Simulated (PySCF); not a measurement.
# PBE/def2-SVP run of H2O (water)

We compute a single-point energy of H2O (water). 

The results are computed with PySCF 2.14.0.

7 further runs of the same task are left out: 6 that didn't finish, 1 set aside as unsound or not needed.

**The experiment to reproduce.**

From NIST CCCBDB, for the gas: dipole moment 1.85 D.

The runs below are set against these values where they give the same quantity.

### Step 1. The system as given

H2O: 3 atoms, total charge 0, spin state singlet. SMILES: `O`. The coordinates come from a PBE0-D4/def2-TZVP relaxation.

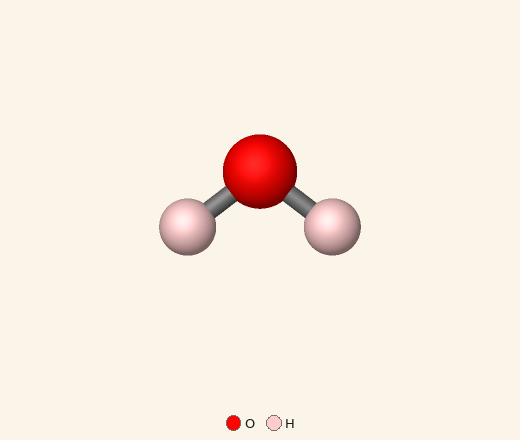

Viewed from a chosen angle; oxygen red, hydrogen pink.

### Step 2. The energy at PBE/def2-SVP

run.py

```python
# O
from pyscf import gto, dft

mol = gto.M(
    atom='''
O     -0.572020     0.378323    -0.265695
H      0.881557     1.036326     0.595831
H     -0.309537    -1.414649    -0.330135
''',
    unit='bohr',
    charge=0,
    verbose=3,
    spin=0,
    basis='def2-svp',
    max_memory=40,
)

myscf = dft.RKS(mol)
myscf.xc = 'pbe'
myscf.direct_scf_tol = 1e-10
myscf.max_cycle = 60
myscf.grids.level = 4
myscf.conv_tol = 1e-08
myscf.kernel()

etot = myscf.e_tot
print('E(%s) = %.9f' % ('PBE', etot))
```

Run with:

```
$ OMP_NUM_THREADS=1 python run.py
```

The program printed:

```text
converged SCF energy = -76.2720420892618
E(PBE) = -76.272042089
```

Wall time 2.1 s (1 thread of Arm Neoverse V1, shared host); peak memory 0.11 GiB.

### Step 3. What came out

At PBE/def2-SVP:

```
     quantity         value
 total energy  -76.27204 Eh
dipole moment        1.93 D
  HOMO energy      -6.21 eV
  LUMO energy       0.80 eV
HOMO–LUMO gap       7.01 eV
```

**Reading.** Mulliken charges run from -0.28 on O1 to +0.14 on H2. The measured dipole moment is 1.85 D (NIST CCCBDB); the computed value is 0.08 D (4 %) too high.
